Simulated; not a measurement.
C₄H₁₂CuN₂P: single-point calculation

The run: single-point calculation of C₄H₁₂CuN₂P (Cu(amdMe)(PH3)). Method and program: RKS PBE0-D4/def2-TZVP.

The geometry comes from this level: PBE-D4/def2-SVP.

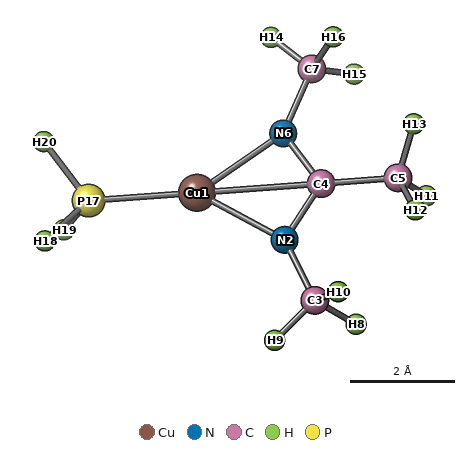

Fig. 1: The input geometry (ball-and-stick view, seen at a tilt; atoms are numbered from 1 in the order of the input). Sticks mark near contacts. Bond lengths as drawn: Cu–N 2.04 Å, Cu–P 2.13 Å, C–C 1.51 Å, C–Cu 2.44 Å, C–H 1.11 to 1.12 Å, C–N 1.34 to 1.44 Å and H–P 1.44 Å.

## The input
```yaml
crystal:
  periodic: [false, false, false]
  atoms:
    - {symbol: Cu, position_ang: [-0.782678, -1.354021, 0.037640]}
    - {symbol: N, position_ang: [1.039241, -0.437774, -0.008761]}
    - {symbol: C, position_ang: [2.466232, -0.596060, -0.037557]}
    - {symbol: C, position_ang: [0.437801, 0.758546, -0.000379]}
    - {symbol: C, position_ang: [1.193068, 2.068264, -0.019435]}
    - {symbol: N, position_ang: [-0.898984, 0.682281, 0.003804]}
    - {symbol: C, position_ang: [-1.747802, 1.840592, 0.000375]}
    - {symbol: H, position_ang: [2.956290, -0.124927, -0.926412]}
    - {symbol: H, position_ang: [2.718306, -1.675138, -0.074853]}
    - {symbol: H, position_ang: [2.987708, -0.183042, 0.863794]}
    - {symbol: H, position_ang: [1.356687, 2.403147, -1.066357]}
    - {symbol: H, position_ang: [2.188329, 1.972104, 0.455065]}
    - {symbol: H, position_ang: [0.630744, 2.869449, 0.497503]}
    - {symbol: H, position_ang: [-2.808254, 1.522484, -0.060310]}
    - {symbol: H, position_ang: [-1.572613, 2.527885, -0.864933]}
    - {symbol: H, position_ang: [-1.661477, 2.469821, 0.923365]}
    - {symbol: P, position_ang: [-1.846811, -3.199084, 0.081575]}
    - {symbol: H, position_ang: [-1.322163, -4.383895, 0.709001]}
    - {symbol: H, position_ang: [-2.171668, -3.830342, -1.166336]}
    - {symbol: H, position_ang: [-3.161965, -3.330288, 0.653221]}
basis:
  gaussian: {orbitals: def2-TZVP, initial_orbitals: start.molden}
hamiltonian: {xc: pbe0, dispersion: d4}
scf: {omitted_lower_state_checks: [starts]}
output: {orbitals: {seedname: orbitals}}
```

Hardware: 4 threads of Arm Neoverse N1, 23 GiB of memory available, shared host.

Run as:
```bash
dft run in.yaml --threads 4 --pin off --events-out ev --progress --plain --max-ram 4787MiB
```

## What the program printed
```
Functional definition: PBE0
  name "PBE0"
  cite "Adamo & Barone, J. Chem. Phys. 110, 6158 (1999) doi:10.1063/1.478522"
  cite "Perdew, Burke & Ernzerhof, Phys. Rev. Lett. 77, 3865 (1996) doi:10.1103/PhysRevLett.77.3865"
  parent pbe
  parameter a = 0.25
  parameter kappa = 0.804
  parameter beta = 0.06672455060314922
  exchange = (1 - a)*pbe_x(kappa = kappa, mu = beta*pi^2/3) + a*exact_x
  correlation = pbe_c(beta = beta)
these checks for a lower state are left out or cut short: starts
2382 factors; their error is unknown
mean field evaluation 1: about -61232.7439 eV, gradient 1.7e2 eV
mean field evaluation 2: about -61237.7761 eV, gradient 6.2e0 eV
mean field evaluation 4: about -61237.9487 eV, gradient 4.2e-3 eV
mean field evaluation 8: about -61237.9863 eV, gradient 2.1e-5 eV
mean field -61237.98633490 eV, -2250.4544892096 hartree, gradient 2.1e-5 eV, S^2 0.000000; 0 other end points of the search recorded, 0 dependent functions left out
reference -61237.98638657 eV, -2250.4544911086 hartree; 47, 47 occupied and 293, 293 virtual orbitals, 2382 factors
Total energy: -61238.44075020 eV, -2250.4711886639 hartree
Checks for a lower state left out: starts
```

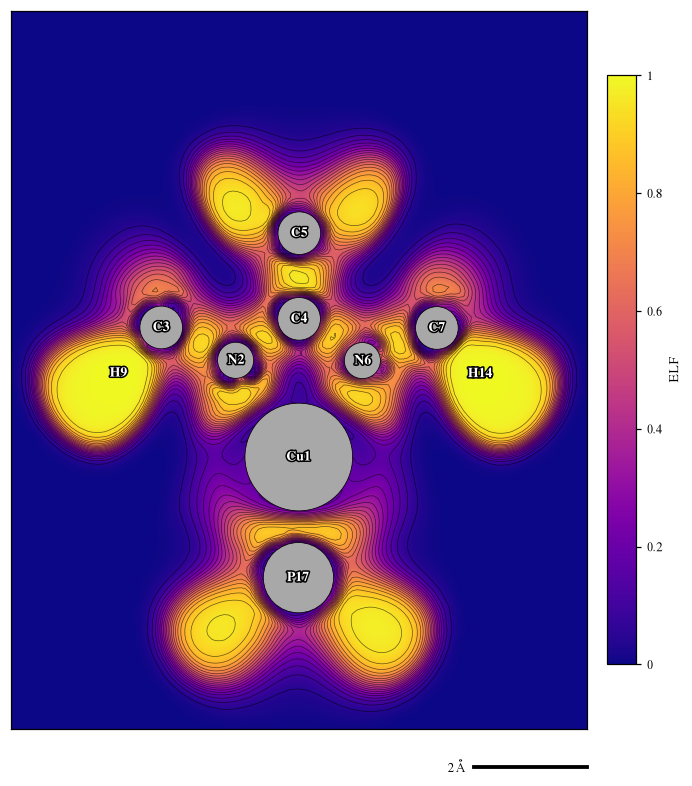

Fig. 2: ELF on the plane of atoms Cu1, C4 and N6. Grey discs, where drawn, cover atomic cores. Atoms in the plane: Cu, N, C, H and P. C–C (1.51 Å): the ELF peaks at about 0.95 between the atoms (localised, shared-pair bonding). Cu–N (2.04 Å): the ELF peaks at about 0.85 in the valence shell of N, 0.6 Å from its nucleus, and is about 0.20 at the midpoint. Cu–P (2.13 Å): the ELF peaks at about 0.85 between the atoms. C–Cu (2.44 Å): the ELF is about 0.10 at the midpoint.

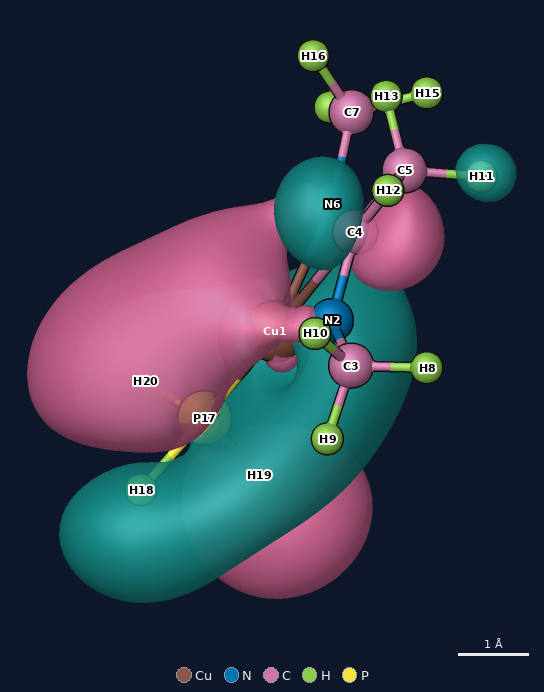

Fig. 3: The LUMO at ±0.05 Å⁻³ᐟ² (teal and pink are the two phases), seen at an oblique angle. Its weight (Hirshfeld) is mainly on P17 (45 %), Cu1 (20 %) and H19 (15 %). Its energy is −0.29 eV.

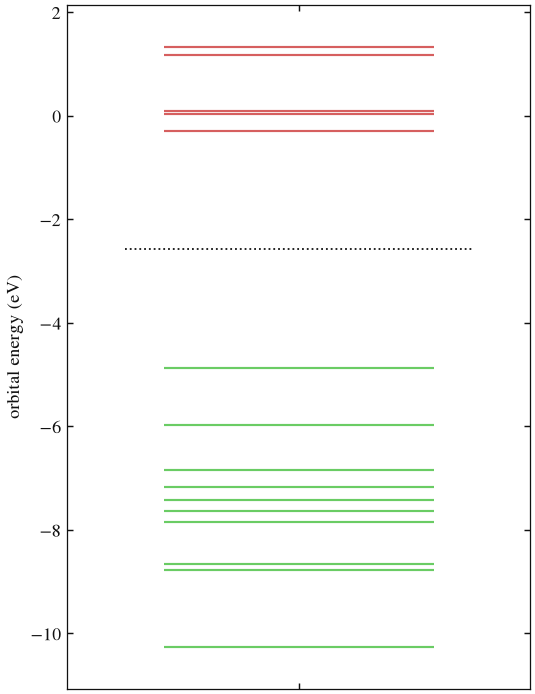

Fig. 4: Orbital energies near the frontier; the dotted line parts filled from empty levels, and levels within 0.02 eV of each other stand side by side. Highest filled −4.88 eV, lowest empty −0.29 eV, 4.59 eV apart.

## Summary

```json
{"quantity": "outcome", "value": "converged"}
{"quantity": "total energy", "value": "−61238.4408 eV"}
{"quantity": "mean-field energy", "value": "−61237.9864 eV"}
{"quantity": "dispersion energy", "value": "−0.4544 eV"}
{"quantity": "SCF solution under orbital rotations", "value": "stable"}
{"quantity": "HOMO", "value": "−4.88 eV"}
{"quantity": "LUMO", "value": "−0.29 eV"}
{"quantity": "wall time", "value": "22 s (CPU time 84 s)"}
{"quantity": "peak memory", "value": "1.4 GiB"}
```
